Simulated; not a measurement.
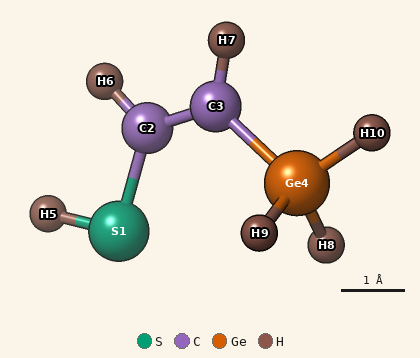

**Figure 1.** The starting structure (ball-and-stick view, seen at a tilt; atoms are numbered from 1 in the order of the input). Sticks mark near contacts. Bond lengths as drawn: C–C 1.33 Å, C–Ge 1.94 Å, C–H 1.09 Å, C–S 1.75 Å, Ge–H 1.54 Å and H–S 1.34 Å.

## Run report: C₂H₆GeS, molecular dynamics (part 1 of 2)

System: C₂H₆GeS.
Method: RKS revPBE-d3bjatm/6-31G*.

The geometry comes from this level: PBE0-D4/def2-TZVP. Figures and captions count atoms from 1; the log counts them from 0 in places.

**Input**
```yaml
crystal:
  periodic: [false, false, false]
  atoms:
    - {symbol: S, position_ang: [-1.805490, 1.013315, -0.291417]}
    - {symbol: C, position_ang: [-0.071675, 1.225744, -0.395820]}
    - {symbol: C, position_ang: [0.812087, 0.272216, -0.106179]}
    - {symbol: Ge, position_ang: [0.378420, -1.524020, 0.481019]}
    - {symbol: H, position_ang: [-2.137734, 2.255019, -0.669917]}
    - {symbol: H, position_ang: [0.248098, 2.210865, -0.721354]}
    - {symbol: H, position_ang: [1.861790, 0.528486, -0.211722]}
    - {symbol: H, position_ang: [-0.632693, -2.173378, -0.479744]}
    - {symbol: H, position_ang: [-0.238407, -1.502538, 1.890646]}
    - {symbol: H, position_ang: [1.668704, -2.356811, 0.507186]}
basis:
  gaussian: {orbitals: "6-31G*"}
hamiltonian: {xc: {name: revPBE}, dispersion: d3bjatm}
md: {timestep: 0.5 fs, n_steps: 20, ensemble: nvt_nose_hoover, temperature: 500, initial_velocities: maxwell_boltzmann, seed: 422}
```

Hardware: 4 threads of Intel Xeon @ 2.80GHz, 23 GiB of memory available, shared host.

Command:
```bash
dft run in.yaml --threads 4 --pin off --events-out ev --progress --plain --max-ram 10444MiB
```

**The program's output**
```
Functional definition: revPBE
  name "revPBE"
  cite "Zhang & Yang, Phys. Rev. Lett. 80, 890 (1998) doi:10.1103/PhysRevLett.80.890"
  cite "Perdew, Burke & Ernzerhof, Phys. Rev. Lett. 77, 3865 (1996) doi:10.1103/PhysRevLett.77.3865"
  parameter kappa = 1.245
  parameter beta = 0.06672455060314922
  exchange = pbe_x(kappa = kappa, mu = beta*pi^2/3)
  correlation = pbe_c(beta = beta)
1171 factors; their error is unknown
mean field evaluation 1: about -69502.0111 eV, gradient 5.5e1 eV
mean field evaluation 2: about -69485.3988 eV, gradient 9.0e1 eV
mean field evaluation 4: about -69508.8845 eV, gradient 1.2e1 eV
mean field evaluation 8: about -69509.1885 eV, gradient 2.7e-1 eV
mean field evaluation 16: about -69509.1886 eV, gradient 1.6e-5 eV
mean field -69509.18863383 eV, -2554.4155672728 hartree, gradient 1.5e-5 eV, S^2 0.000000; 0 other end points of the search recorded, 0 dependent functions left out
the calculation of the forces begins
reference -69509.18868114 eV, -2554.4155690117 hartree; 33, 33 occupied and 63, 63 virtual orbitals, 1171 factors
md step     0: t =     0.00 fs  T =   500.0 K  F+E_penalty+E_count = -69509.76473805 eV  E_kin = 0.517040 eV  conserved = -69509.24769805 eV  (28 SCF iters)
these checks for a lower state are left out or cut short: starts, cluster_reference, orbital_swaps, neighbouring_geometries, increment
1171 factors; their error is unknown
mean field -69509.18296013 eV, -2554.4153587685 hartree, gradient 1.9e-5 eV, S^2 0.000000; 0 other end points of the search recorded, 0 dependent functions left out
[... from here on the field's lines of each further geometry are left out, up to the last ...]
md step     1: t =     0.50 fs  T =   494.2 K  F+E_penalty+E_count = -69509.75847733 eV  E_kin = 0.511014 eV  conserved = -69509.24746380 eV  (31 SCF iters)
md step     2: t =     1.00 fs  T =   464.0 K  F+E_penalty+E_count = -69509.72668279 eV  E_kin = 0.479822 eV  conserved = -69509.24686123 eV  (32 SCF iters)
md step     3: t =     1.50 fs  T =   417.8 K  F+E_penalty+E_count = -69509.67819986 eV  E_kin = 0.432074 eV  conserved = -69509.24612809 eV  (32 SCF iters)
md step     4: t =     2.00 fs  T =   366.3 K  F+E_penalty+E_count = -69509.62421820 eV  E_kin = 0.378768 eV  conserved = -69509.24545806 eV  (31 SCF iters)
md step     5: t =     2.50 fs  T =   319.4 K  F+E_penalty+E_count = -69509.57518943 eV  E_kin = 0.330235 eV  conserved = -69509.24497153 eV  (31 SCF iters)
md step     6: t =     3.00 fs  T =   284.4 K  F+E_penalty+E_count = -69509.53882063 eV  E_kin = 0.294128 eV  conserved = -69509.24472353 eV  (32 SCF iters)
md step     7: t =     3.50 fs  T =   265.4 K  F+E_penalty+E_count = -69509.51908522 eV  E_kin = 0.274409 eV  conserved = -69509.24472533 eV  (31 SCF iters)
md step     8: t =     4.00 fs  T =   262.1 K  F+E_penalty+E_count = -69509.51597019 eV  E_kin = 0.271081 eV  conserved = -69509.24496258 eV  (32 SCF iters)
md step     9: t =     4.50 fs  T =   271.2 K  F+E_penalty+E_count = -69509.52570293 eV  E_kin = 0.280407 eV  conserved = -69509.24540053 eV  (32 SCF iters)
md step    10: t =     5.00 fs  T =   285.8 K  F+E_penalty+E_count = -69509.54136594 eV  E_kin = 0.295534 eV  conserved = -69509.24597552 eV  (32 SCF iters)
md step    11: t =     5.50 fs  T =   297.5 K  F+E_penalty+E_count = -69509.55402208 eV  E_kin = 0.307638 eV  conserved = -69509.24657565 eV  (32 SCF iters)
md step    12: t =     6.00 fs  T =   297.7 K  F+E_penalty+E_count = -69509.55461895 eV  E_kin = 0.307842 eV  conserved = -69509.24702273 eV  (32 SCF iters)
md step    13: t =     6.50 fs  T =   280.5 K  F+E_penalty+E_count = -69509.53683367 eV  E_kin = 0.290039 eV  conserved = -69509.24709909 eV  (32 SCF iters)
md step    14: t =     7.00 fs  T =   245.7 K  F+E_penalty+E_count = -69509.50036570 eV  E_kin = 0.254083 eV  conserved = -69509.24664682 eV  (32 SCF iters)
md step    15: t =     7.50 fs  T =   200.9 K  F+E_penalty+E_count = -69509.45308056 eV  E_kin = 0.207769 eV  conserved = -69509.24573293 eV  (32 SCF iters)
md step    16: t =     8.00 fs  T =   159.9 K  F+E_penalty+E_count = -69509.40962494 eV  E_kin = 0.165350 eV  conserved = -69509.24474707 eV  (32 SCF iters)
md step    17: t =     8.50 fs  T =   137.0 K  F+E_penalty+E_count = -69509.38534666 eV  E_kin = 0.141627 eV  conserved = -69509.24423947 eV  (30 SCF iters)
md step    18: t =     9.00 fs  T =   139.4 K  F+E_penalty+E_count = -69509.38808689 eV  E_kin = 0.144128 eV  conserved = -69509.24452848 eV  (32 SCF iters)
md step    19: t =     9.50 fs  T =   163.1 K  F+E_penalty+E_count = -69509.41350332 eV  E_kin = 0.168695 eV  conserved = -69509.24543732 eV  (32 SCF iters)
the calculation of the forces begins
reference -69508.87456959 eV, -2554.4040256250 hartree; 33, 33 occupied and 63, 63 virtual orbitals, 1171 factors
1171 factors; their error is unknown
mean field evaluation 192: about -69508.8745 eV, gradient 1.7e-3 eV
mean field -69508.87452243 eV, -2554.4040238921 hartree, gradient 2.8e-5 eV, S^2 0.000000; 1 other end points of the search recorded, 0 dependent functions left out
the calculation of the forces begins
reference -69508.87456959 eV, -2554.4040256250 hartree; 33, 33 occupied and 63, 63 virtual orbitals, 1171 factors
md step    20: t =    10.00 fs  T =   195.2 K  F+E_penalty+E_count = -69509.44763636 eV  E_kin = 0.201895 eV  conserved = -69509.24644774 eV  (30 SCF iters)
```

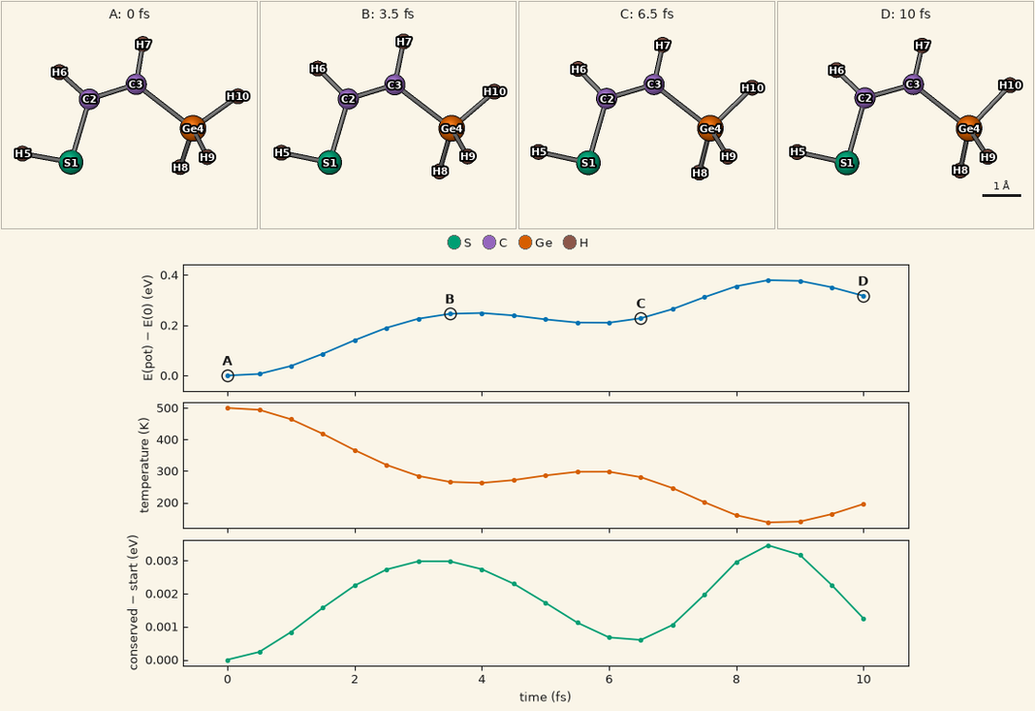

**Figure 2.** Frames of the molecular dynamics (ball-and-stick, seen at a tilt) above the curves, on which the letters mark them. The trajectory kept here has 21 frames over 10 fs. The temperature starts at 500 K, ranges from 137 to 500 K and averages 218 K over the second half. The potential energy ends 0.317 eV above its first value. The conserved quantity stays within 0.0035 eV. After an unweighted best fit of the last frame on the first, the root-mean-square displacement is 0.14 Å, and H10 has moved furthest (0.30 Å).

```
Total energy: -69509.44768351 eV, -2554.4250871732 hartree
Atom 0 at    -1.821680     1.013440    -0.288341 Å, force     0.347647     0.993801    -0.283352 eV/Å
Atom 1 at    -0.044965     1.261321    -0.385572 Å, force    -0.056738    -2.036016    -0.018586 eV/Å
Atom 2 at     0.820903     0.252829    -0.085289 Å, force    -1.909884     0.684715     0.100983 eV/Å
Atom 3 at     0.375313    -1.526279     0.473610 Å, force     0.894359    -0.243720     1.530200 eV/Å
Atom 4 at    -2.108877     2.285993    -0.737335 Å, force    -0.102114    -0.513639     0.176757 eV/Å
Atom 5 at     0.330689     2.091158    -0.939582 Å, force     0.033415     1.322269    -0.140390 eV/Å
Atom 6 at     1.856492     0.451340    -0.149770 Å, force     1.428432     0.312236    -0.312842 eV/Å
Atom 7 at    -0.683603    -2.257322    -0.355338 Å, force     0.026784    -0.223523    -0.440553 eV/Å
Atom 8 at    -0.188413    -1.582954     1.957061 Å, force     0.089921     0.090861    -0.350472 eV/Å
Atom 9 at     1.878977    -2.060670     0.605069 Å, force    -0.751823    -0.386982    -0.261745 eV/Å
Dipole moment:     0.051367     0.327413    -0.232670 e Å
```

**Trajectory as extended XYZ (Å, eV, eV/Å), 21 frames, from step=0 to step=20**
```
10
Properties=species:S:1:pos:R:3:forces:R:3 step=0 time_fs=0.0 energy=-69509.76474 temperature=500.0
S    -1.8055    1.0133   -0.2914   -0.6531  -0.4585   0.1591
C    -0.0717    1.2257   -0.3958   -0.2133   0.5684  -0.1783
C     0.8121    0.2722   -0.1062    0.5601  -0.6721   0.2024
Ge    0.3784   -1.5240    0.4810    0.0223   0.0186  -0.0079
H    -2.1377    2.2550   -0.6699   -0.1153   0.4137  -0.1273
H     0.2481    2.2109   -0.7214    0.1060   0.3692  -0.1214
H     1.8618    0.5285   -0.2117    0.3606   0.0605  -0.0283
H    -0.6327   -2.1734   -0.4797   -0.1834  -0.1266  -0.1625
H    -0.2384   -1.5025    1.8906   -0.1195  -0.0125   0.2558
H     1.6687   -2.3568    0.5072    0.2356  -0.1607   0.0084
10
Properties=species:S:1:pos:R:3:forces:R:3 step=1 time_fs=0.5 energy=-69509.75848 temperature=494.2
S    -1.8061    1.0134   -0.2913   -0.5551  -0.5708   0.1979
C    -0.0705    1.2253   -0.3936   -0.1658   1.0080  -0.4069
C     0.8094    0.2722   -0.1057    1.3282  -0.6545   0.2146
Ge    0.3784   -1.5240    0.4807   -0.1701  -0.0375  -0.1418
H    -2.1321    2.2497   -0.6712   -0.1676   0.5700  -0.1759
H     0.2644    2.2105   -0.7421   -0.0799   0.0495   0.0383
H     1.8819    0.5291   -0.2072   -0.3405  -0.0978   0.0112
H    -0.6494   -2.1837   -0.4810    0.0132  -0.0246  -0.0164
H    -0.2331   -1.5070    1.8901   -0.1441  -0.0068   0.2945
H     1.6779   -2.3335    0.5150    0.2817  -0.2355  -0.0155
10
Properties=species:S:1:pos:R:3:forces:R:3 step=2 time_fs=1.0 energy=-69509.72668 temperature=464.0
S    -1.8068    1.0134   -0.2912   -0.4664  -0.6475   0.2256
C    -0.0693    1.2251   -0.3914   -0.1062   1.4074  -0.6338
C     0.8069    0.2720   -0.1053    1.9694  -0.6469   0.2359
Ge    0.3784   -1.5240    0.4803   -0.3417  -0.1000  -0.2523
H    -2.1268    2.2457   -0.6729   -0.2101   0.6900  -0.2140
H     0.2804    2.2103   -0.7627   -0.2636  -0.2484   0.2032
H     1.9011    0.5295   -0.2026   -0.9302  -0.2259   0.0356
H    -0.6661   -2.1940   -0.4822    0.1996   0.0720   0.1174
H    -0.2282   -1.5114    1.8903   -0.1634  -0.0017   0.3208
H     1.6877   -2.3107    0.5227    0.3125  -0.2990  -0.0384
10
Properties=species:S:1:pos:R:3:forces:R:3 step=3 time_fs=1.5 energy=-69509.67820 temperature=417.8
S    -1.8076    1.0134   -0.2910   -0.3892  -0.6769   0.2384
C    -0.0682    1.2251   -0.3894   -0.0408   1.7344  -0.8447
C     0.8049    0.2717   -0.1048    2.4605  -0.6447   0.2632
Ge    0.3784   -1.5240    0.4800   -0.4853  -0.1664  -0.3343
H    -2.1221    2.2434   -0.6751   -0.2402   0.7618  -0.2377
H     0.2958    2.2095   -0.7829   -0.4338  -0.4994   0.3613
H     1.9182    0.5294   -0.1980   -1.3898  -0.3214   0.0460
H    -0.6824   -2.2042   -0.4832    0.3704   0.1599   0.2346
H    -0.2236   -1.5159    1.8913   -0.1765   0.0029   0.3334
H     1.6983   -2.2887    0.5304    0.3248  -0.3501  -0.0601
10
Properties=species:S:1:pos:R:3:forces:R:3 step=4 time_fs=2.0 energy=-69509.62422 temperature=366.3
S    -1.8083    1.0133   -0.2909   -0.3245  -0.6517   0.2337
C    -0.0671    1.2255   -0.3875    0.0257   1.9686  -1.0283
C     0.8033    0.2713   -0.1042    2.7981  -0.6404   0.2926
Ge    0.3783   -1.5240    0.4796   -0.5965  -0.2350  -0.3848
H    -2.1179    2.2430   -0.6779   -0.2567   0.7780  -0.2443
H     0.3102    2.2075   -0.8022   -0.5825  -0.6889   0.5030
H     1.9319    0.5285   -0.1932   -1.7195  -0.3863   0.0444
H    -0.6977   -2.2139   -0.4837    0.5222   0.2370   0.3331
H    -0.2195   -1.5203    1.8931   -0.1830   0.0069   0.3315
H     1.7096   -2.2675    0.5379    0.3166  -0.3882  -0.0809
10
Properties=species:S:1:pos:R:3:forces:R:3 step=5 time_fs=2.5 energy=-69509.57519 temperature=319.4
S    -1.8091    1.0132   -0.2907   -0.2720  -0.5702   0.2107
C    -0.0659    1.2263   -0.3858    0.0906   2.0999  -1.1764
C     0.8023    0.2707   -0.1036    2.9878  -0.6272   0.3205
Ge    0.3782   -1.5240    0.4793   -0.6732  -0.3040  -0.4031
H    -2.1143    2.2443   -0.6812   -0.2594   0.7366  -0.2328
H     0.3232    2.2038   -0.8202   -0.7041  -0.8105   0.6211
H     1.9415    0.5267   -0.1884   -1.9270  -0.4234   0.0333
H    -0.7118   -2.2231   -0.4833    0.6529   0.3023   0.4120
H    -0.2158   -1.5247    1.8956   -0.1827   0.0105   0.3152
H     1.7218   -2.2472    0.5452    0.2872  -0.4140  -0.1007
```

Timing: the run behind this (10 atoms in its input) took 19 s of wall time on 4 threads of Intel Xeon at 2.8 GHz. The machine was shared with other jobs. The program was a development build.
